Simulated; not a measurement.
**WC (Qusongite): the spin part of the Knight shift**

Aim: the contact shift that conduction electrons give to the nuclei of WC (Qusongite), and how far it is converged.

Method: DFT, PBE, plane-wave PAW, default files (PAW set soft_2), collinear spin, scalar-relativistic.

### Step 1. The starting structure

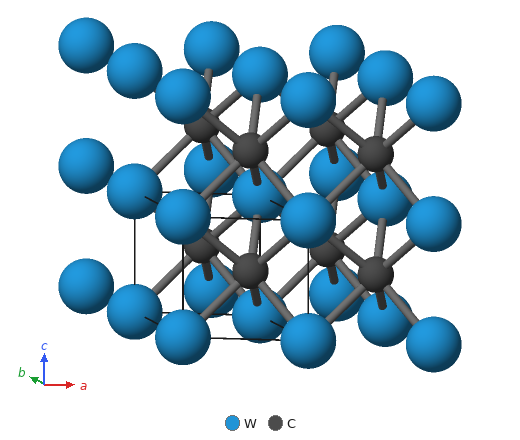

Start, viewed slightly off an axis; tungsten blue, carbon dark grey. 2×2×2 cells are drawn. Bonds to atoms that aren't drawn are left out. Some periodic images of atoms are drawn too.

The cell is an entry of the Crystallography Open Database; it need not be the form that is stable at ambient conditions.

### Step 2. Applying a field to the spins

A field acting on the spins alone polarises the electrons at the Fermi level, and through exchange the cores. The spin density that this leaves at a nucleus gives the contact field (2μ₀/3) μB ρ_s, and its ratio to B is the isotropic contact shift K; the spin-dipolar anisotropy is not included. The field, 400 T, is far above laboratory fields so that the moment stands clear of numerical noise; it splits the spins by 46 meV, against a smearing of 70 meV. The net moment comes from states near the Fermi level, so the mesh must be dense.

Contents of input.yaml:

```yaml
crystal:
  lattice:
    - [2.9065, 0.0, 0.0]
    - [-1.45325, 2.5171028361, 0.0]
    - [0.0, 0.0, 2.8366]
  atoms:
    - { symbol: W, position: [0.0, 0.0, 0.0] }
    - { symbol: C, position: [0.6666666667, 0.3333333333, 0.5] }
kpoints:
  mp_grid: { grid: [21, 21, 19] }
scf:
  lower_state_search: "off"
  occupations: { method: fermi_dirac, width: 0.07 }
  convergence: { dr2_threshold: 1.0e-10 }
hamiltonian:
  xc: pbe
output:
  efg: { contact_densities: true }
  forces: false
  dos: { de: 0.02 }
  write_density: true
  write_potential: true
  elf: true
  volumetric_format: npy
magnetization:
  spin_polarized: true
  magnetic_field: 400
```

The run is started by

```
$ dft run input.yaml --threads 4 --pin off --max-ram 8192MiB --backend cpu --events-out ev --progress --plain --runs-dir out
```

Numbers of over 12 decimals in the logs are rounded to 6 here.

The log of the run:

```text
[a pick of lines, long numbers rounded; other set-up, energy and force rows are left out]
Functional definition: PBE
Basis set: ecut = 420 eV, 405 PW (Γ)
Symmetry: 12 space group operations
k-points: 480 of 8379 (time reversal used)
SCF iter   1: F=—  HF=-10637.334077 eV  |F-HF|=—  |Δ(HF+E_count)|=         —  Δρ=6.91e-2 (↑6.90e-2 ↓6.91e-2)  dr2=5.28e0  dr2_m=3.16e-6  M=0.004 μB ∫|m|=0.004 μB  β_m=1.00  ethr=3.10e-3  ⟨swp⟩=5.3  Hψ=71383  notcnv=0  defer=24
preconditioner: auto → none  [metal: Δε(μ)=0.018 eV  Ē_g=13.121 eV  σ=0.070 eV  W_gap=0.07  n_scr=8 (ndim 8)  ℏωp=25.8 eV  f_vac=0.000  D(μ)=0.17/eV (n_scr^D=0)  sad-step TF]
SCF iter   2: F=—  HF=-10636.421112 eV  |F-HF|=—  |Δ(HF+E_count)|=   9.13e-1  Δρ=3.84e-2 (↑3.84e-2 ↓3.84e-2)  dr2=1.59e0  dr2_m=4.21e-7  M=0.005 μB ∫|m|=0.005 μB  β_m=1.00  ethr=3.10e-3  ⟨swp⟩=2.0  Hψ=26483  notcnv=0  defer=1306
SCF iter   3: F=—  HF=-10635.328971 eV  |F-HF|=—  |Δ(HF+E_count)|=    1.09e0  Δρ=2.70e-2 (↑2.70e-2 ↓2.55e-2)  dr2=7.54e-2  dr2_m=1.04e-1  M=0.768 μB ∫|m|=0.768 μB  ethr=3.10e-3  ⟨swp⟩=2.6  Hψ=23175  notcnv=0  defer=1307
SCF iter   4: F=—  HF=-10635.979599 eV  |F-HF|=—  |Δ(HF+E_count)|=         —  Δρ=2.40e-2 (↑2.40e-2 ↓2.22e-2)  dr2=3.32e-2  dr2_m=8.32e-2  M=0.071 μB ∫|m|=0.109 μB  β_m=0.30  ethr=4.19e-4  ⟨swp⟩=2.4  Hψ=26541  notcnv=0  defer=1012
SCF iter   5: F=—  HF=-10636.014089 eV  |F-HF|=—  |Δ(HF+E_count)|=   3.45e-2  Δρ=1.73e-2 (↑1.73e-2 ↓1.58e-2)  dr2=1.42e-2  dr2_m=4.40e-2  M=0.055 μB ∫|m|=0.087 μB  β_m=0.30  ethr=1.85e-4  ⟨swp⟩=1.0  Hψ=13411  notcnv=0  defer=1012
SCF iter   6: F=—  HF=-10636.034869 eV  |F-HF|=—  |Δ(HF+E_count)|=   2.08e-2  Δρ=1.11e-2 (↑1.11e-2 ↓1.11e-2)  dr2=7.52e-4  dr2_m=2.31e-2  M=0.044 μB ∫|m|=0.070 μB  β_m=0.30  ethr=7.88e-5  ⟨swp⟩=2.1  Hψ=18349  notcnv=0  defer=1012
SCF iter   7: F=—  HF=-10636.056294 eV  |F-HF|=—  |Δ(HF+E_count)|=         —  Δρ=5.70e-4 (↑5.70e-4 ↓4.87e-4)  dr2=1.07e-4  dr2_m=9.29e-6  M=0.007 μB ∫|m|=0.007 μB  β_m=1.00  ethr=4.18e-6  ⟨swp⟩=5.2  Hψ=57482  notcnv=0  defer=652
SCF iter   8: F=—  HF=-10636.056303 eV  |F-HF|=—  |Δ(HF+E_count)|=   8.70e-6  Δρ=3.29e-4 (↑3.29e-4 ↓3.19e-4)  dr2=4.41e-5  dr2_m=1.75e-7  M=0.008 μB ∫|m|=0.008 μB  β_m=0.30  ethr=5.92e-7  ⟨swp⟩=1.0  Hψ=22080  notcnv=0  defer=666
SCF iter   9: F=—  HF=-10636.056311 eV  |F-HF|=—  |Δ(HF+E_count)|=   8.22e-6  Δρ=6.54e-5 (↑6.15e-5 ↓6.54e-5)  dr2=1.09e-6  dr2_m=1.10e-7  M=0.008 μB ∫|m|=0.008 μB  β_m=0.30  ethr=2.45e-7  ⟨swp⟩=2.4  Hψ=19481  notcnv=0  defer=666
SCF iter  10: F=—  HF=-10636.056311 eV  |F-HF|=—  |Δ(HF+E_count)|=   1.09e-7  Δρ=4.57e-5 (↑4.46e-5 ↓4.57e-5)  dr2=4.86e-7  dr2_m=6.75e-8  M=0.008 μB ∫|m|=0.008 μB  β_m=0.63  ethr=6.07e-9  ⟨swp⟩=1.0  Hψ=13142  notcnv=0  defer=666
SCF iter  11: F=—  HF=-10636.056312 eV  |F-HF|=—  |Δ(HF+E_count)|=   6.03e-7  Δρ=8.63e-6 (↑3.94e-6 ↓8.63e-6)  dr2=2.36e-8  dr2_m=4.02e-9  M=0.008 μB ∫|m|=0.008 μB  β_m=0.62  ethr=2.70e-9  ⟨swp⟩=2.4  Hψ=19404  notcnv=0  defer=666
SCF iter  12: F=—  HF=-10636.056312 eV  |F-HF|=—  |Δ(HF+E_count)|=   5.16e-9  Δρ=6.42e-6 (↑6.42e-6 ↓2.53e-6)  dr2=1.76e-8  dr2_m=1.35e-9  M=0.008 μB ∫|m|=0.008 μB  β_m=0.52  ethr=1.31e-10  ⟨swp⟩=2.1  Hψ=18041  notcnv=0  defer=666
SCF iter  13: F=—  HF=-10636.056312 eV  |F-HF|=—  |Δ(HF+E_count)|=   2.43e-9  Δρ=3.02e-6 (↑3.02e-6 ↓9.16e-7)  dr2=2.17e-9  dr2_m=5.63e-10  M=0.008 μB ∫|m|=0.008 μB  β_m=0.76  ethr=9.80e-11  ⟨swp⟩=1.3  Hψ=14132  notcnv=0  defer=666
SCF iter  14: F=—  HF=-10636.056312 eV  |F-HF|=—  |Δ(HF+E_count)|=  2.64e-10  Δρ=9.02e-7 (↑9.02e-7 ↓2.92e-7)  dr2=1.35e-10  dr2_m=6.02e-11  M=0.008 μB ∫|m|=0.008 μB  β_m=0.82  ethr=1.21e-11  ⟨swp⟩=2.1  Hψ=17415  notcnv=0  defer=666
SCF iter  15: F=-10636.056312 eV  HF=-10636.056312 eV  |F-HF|=3.64e-12  |Δ(HF+E_count)|=  5.82e-11  Δρ=1.45e-7 (↑1.45e-7 ↓7.63e-8)  dr2=3.75e-12  dr2_m=1.88e-12  M=0.008 μB ∫|m|=0.008 μB  β_m=0.79  ethr=1.00e-12  ⟨swp⟩=5.9  Hψ=40068  notcnv=0
SCF iter  16: F=-10636.056312 eV  HF=-10636.056312 eV  |F-HF|=5.46e-12  |Δ(HF+E_count)|=  1.82e-12  Δρ=2.31e-8 (↑2.31e-8 ↓1.76e-8)  dr2=1.87e-14  dr2_m=7.51e-14  M=0.008 μB ∫|m|=0.008 μB  β_m=0.89  ethr=1.00e-12  ⟨swp⟩=1.0  Hψ=31353  notcnv=0
SCF iter  17: F=-10636.056312 eV  HF=-10636.056312 eV  |F-HF|=0.00e0  |Δ(HF+E_count)|=  1.82e-12  Δρ=3.16e-9 (↑2.80e-9 ↓3.16e-9)  dr2=2.25e-15  dr2_m=1.16e-15  M=0.008 μB ∫|m|=0.008 μB  ethr=1.00e-12  ⟨swp⟩=1.0  Hψ=31347  notcnv=0
SCF converged after 17 iterations
Magnetization: 0.0081 μB (9.0041 up, 8.9959 down)
Absolute magnetization: 0.0081 μB (∫|ρ↑−ρ↓|, with the PAW one-centre terms)
Per-site moments (μB) at R_I (Å): [(0.00340656, 0.906326), (0.00103115, 0.906326)]
Free energy (F): -10636.056312 eV
Fermi energy:    20.585874 eV
--- PAW observables at the nuclei: V_zz in 10²¹ V/m², potentials from the cell's mean, atoms counted from 1 ---
  atom   1  W  V_zz =   -13.295989   η = 0.0000   by run symmetry: allowed
            electrostatic potential = -14818.274883 V   contact ρ = 8822027.024176 e/Å³   contact ρ_s (e/Å³): all electrons +0.004394, valence +0.002051
  atom   2  C  V_zz =    +0.067263   η = 0.0000   by run symmetry: allowed
            electrostatic potential = -431.936204 V   contact ρ = 868.180178 e/Å³   contact ρ_s (e/Å³): all electrons -0.000855, valence -0.000142
--- Band table (eV; the first three rows and the last of 960) ---
  k-point 0 ↑: bands = ["-53.3714", "-17.3889", "-17.2850", "-17.2850", "6.1169", "16.2473", "17.2215", "17.2215", "20.6460", "23.7937", "23.7937", "26.1743", "26.1743", "26.9400", "34.8650"]
  k-point 1 ↑: bands = ["-53.3703", "-17.4102", "-17.2832", "-17.2832", "6.1850", "16.2161", "17.2524", "17.2524", "20.6313", "23.5369", "23.5369", "26.3374", "26.3374", "26.9950", "35.0237"]
  k-point 2 ↑: bands = ["-53.3671", "-17.4713", "-17.2779", "-17.2779", "6.3860", "16.0963", "17.3436", "17.3436", "20.6353", "22.9569", "22.9569", "26.6217", "26.6217", "27.1509", "35.4683"]
  k-point 479 ↓: bands = ["-53.2173", "-17.8860", "-17.7322", "-17.6809", "9.6598", "13.4103", "15.2200", "18.9534", "19.9571", "24.9885", "26.9915", "28.1998", "29.7953", "30.5057", "31.9143"]
```

It took 26 s on 4 threads of Arm Neoverse N1, shared host; peak memory 0.63 GiB.

The moment is 0.00812 μB a cell, a spin susceptibility of 5.67 × 10⁻⁶ emu per mole of atoms. With 7.769 T for 1 e/Å³:

```tsv
site	nucleus	contact shift (ppm)	from valence states	rest (mostly cores)
W	183W	85	40	46
C	13C	-17	-2.8	-14
```

The split depends on the files: semicore shells that they treat as valence count in the first part.

### Step 3. Is the response linear?

The shift is a ratio that holds only while the moment grows in step with the field, so the field is doubled.

input.yaml: that of step 2 with these lines changed.

```diff
@@ -19,9 +19,4 @@
   forces: false
-  dos: { de: 0.02 }
-  write_density: true
-  write_potential: true
-  elf: true
-  volumetric_format: npy
 magnetization:
   spin_polarized: true
-  magnetic_field: 400
+  magnetic_field: 800
```

The log of the run:

```text
[a pick of lines, long numbers rounded; other set-up, energy and force rows are left out]
[...]
Basis set: ecut = 420 eV, 405 PW (Γ)
Symmetry: 12 space group operations
k-points: 480 of 8379 (time reversal used)
[...]
SCF converged after 17 iterations
Magnetization: 0.0162 μB (9.0081 up, 8.9919 down)
Absolute magnetization: 0.0162 μB (∫|ρ↑−ρ↓|, with the PAW one-centre terms)
Per-site moments (μB) at R_I (Å): [(0.00677686, 0.906326), (0.00205883, 0.906326)]
Free energy (F): -10636.056593 eV
Fermi energy:    20.587553 eV
[...]
atom   1  W  V_zz =   -13.306280   η = 0.0000   by run symmetry: allowed
[...]
atom   2  C  V_zz =    +0.068326   η = 0.0000   by run symmetry: allowed
[...]
```

The job ended after 23 s (4 threads; peak memory 0.62 GiB).

The moment goes from 0.00812 to 0.0162 μB, a factor of 1.99, and the shift of W from 85 to 84 ppm. The response is linear on all sites, to 3 % of the larger of shift and valence part or 3 ppm; the largest move is -1 ppm, on W.

### Step 4. How settled the numbers are

Each row names what differs in the settings from the first run, the PAW files staying the same unless named (PBE, default files (PAW set soft_2), mesh 21×21×19, fermi dirac smearing of 0.07 eV, cutoff 420 eV, 400 T). Shifts in ppm; times on 4 threads of Arm Neoverse N1, shared host.

```tsv
run	time	χ_s (10⁻⁶ emu/mol)	W	C
first run	26 s	5.67	85	-17
cold 0.07 eV	22 s	6.15	188	-30
mesh 7×7×7	3.6 s	7.03	-691	-30
LDA	20 s	5.99	166	-14
PBEsol	23 s	5.83	102	-16
mesh 11×11×10	6.3 s	4.77	526	-2.9
```

### Step 5. What came out

* 183W contact shift: 85 ppm
* 13C contact shift: -17 ppm
* spin susceptibility: 5.67 × 10⁻⁶ emu per mole of atoms

In words: The spin part of the Knight shift is 85 ppm on W and -17 ppm on C in the first run. For its size, with shifts under 60 ppm counted as 60, W moves most with the settings. Another form of smearing at the same width (cold) changes the shift of W by +103 ppm; it is narrower in effect than Fermi-Dirac smearing, so mesh noise enters. No row of the table has a finer mesh on this cell, so the value may still hold a sampling error; the coarser mesh 11×11×10 differs by +441 ppm on W. Another functional changes the shift of W by +81 ppm (LDA) and +17 ppm (PBEsol). Over the rows of this table on the first cell the shift spans -691 to 526 ppm on W and -30 to -2.9 ppm on C. On W the runs differ even in sign. 1 further run of this session (failed, refused or on trial settings) is not shown. The orbital shift is left out; on d- and f-block metals such as W it can be large. Spin-orbit coupling is missing.

[Logs are printed without paths, hosts, clocks, repeated set-up lines and the standing remarks that a program may print on its own settings, such as how far it seeks lower states.]

[Hosts, paths, dates, database ids (printed as entryN), source tags and the programs' standing remarks are cut or masked in the printed files.]
